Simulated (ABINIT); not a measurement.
Two runs on PbI2 (P-3m1).

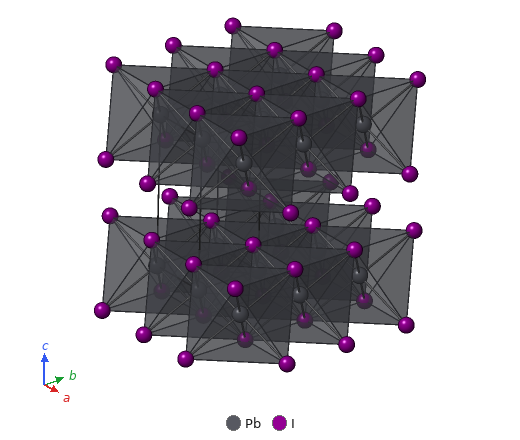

The structure (lead dark grey, iodine purple). 2×2×1 cells are drawn. Some periodic images of atoms are drawn too.

The structure is trigonal, space group P-3m1 (No. 164). Conventional cell: a = 4.555 Å, b = 4.555 Å, c = 6.977 Å, α = 90.00°, β = 90.00°, γ = 120.00°. Nearest to Pb lie 6 I at 3.21 Å. Nearest to I lie 3 Pb at 3.21 Å. Farther neighbours and most contacts between anions are not listed.

```xyz
3
Lattice="4.5550 0.0000 0.0000 -2.2775 3.9447 0.0000 0.0000 0.0000 6.9770" Properties=species:S:1:pos:R:3 pbc="T T T"
Pb    0.0000    0.0000    0.0000
I     0.0000    2.6298    1.8489
I     2.2775    1.3149    5.1281
```

The cell and positions come from the Crystallography Open Database and are kept as given unless a step says otherwise. Spin-orbit coupling is left out unless a run names it.

The first (ABINIT, G0W0 on PBE, norm-conserving files, 3×3×2 mesh, 130 bands, screening to 108.8 eV, Godby-Needs plasmon pole) moved the gap on the mesh from 2.23 eV to 3.00 eV.

Q: What gap does the second give (ABINIT, self-consistent COHSEX on PBE, norm-conserving files, 3×3×2 mesh, 130 bands, screening to 108.8 eV, static, carried to self-consistency)?

3.92 eV, that is +0.93 eV from the first. The static self-energy lacks the factor Z, and iterating it weakens the screening, so it overshoots.

The 3×3×2 mesh is coarse for this cell, which bears on the long-range parts of exchange and screening.

Where an edge is built on 6p states of lead, bismuth or thallium, scalar-relativistic gaps usually stand too wide, by a few tenths to over one eV.

Wall times in the study that this comes from, which may hold more runs than are used here (ABINIT, PBE, PbI2, 3 atoms, cutoff 34 Ha), all on 4 MPI ranks of Intel Xeon Platinum 8259CL at 2.50GHz (Skylake/Cascade Lake), shared host:

| run | k-mesh | bands | screening cutoff | frequencies | runs | wall time |
| --- | --- | --- | --- | --- | --- | --- |
| SCF | 3×3×4 | – | – | – | 1 | 80 s |
| states at fixed density | 3×3×2 | 142 | – | – | 1 | 2.3 min |
| screening | 3×3×2 | 130 | 4 Ha | plasmon pole | 1 | 97 s |
| G0W0 self-energy | 3×3×2 | 130 | 4 Ha | plasmon pole | 1 | 21 s |
| self-consistent COHSEX self-energy, one cycle | 3×3×2 | 130 | 4 Ha | – | 7 | 78 to 87 s each |
| screening, one cycle | 3×3×2 | 130 | 4 Ha | – | 12 | 43 to 56 s each |

Each time is that of one step. Some steps read the files of earlier runs, which need not all be listed here.

[Paths, hosts, dates, memory and timing lines, banners, echoed tables and standing remarks are left out of the program output.]

[Logs are printed without paths, hosts, clocks, repeated set-up lines and the standing remarks that a program may print on its own settings, such as how far it seeks lower states.]

[Runs of the session that timed out or met a known fault of the program may be left out.]

[Hosts, paths, dates, database ids (printed as entryN), source tags and the programs' standing remarks are cut or masked in the printed files.]

[G0W0 gaps are taken among the corrected bands and points alone; a level outside them can change the order at an edge.]

[Where the unnamed code stands beside ABINIT at settings called matched, ABINIT's density can come from a denser mesh and the files from another edition; pairs whose starting gaps differed by over 0.03 eV were left out, so agreement reads better than it is.]
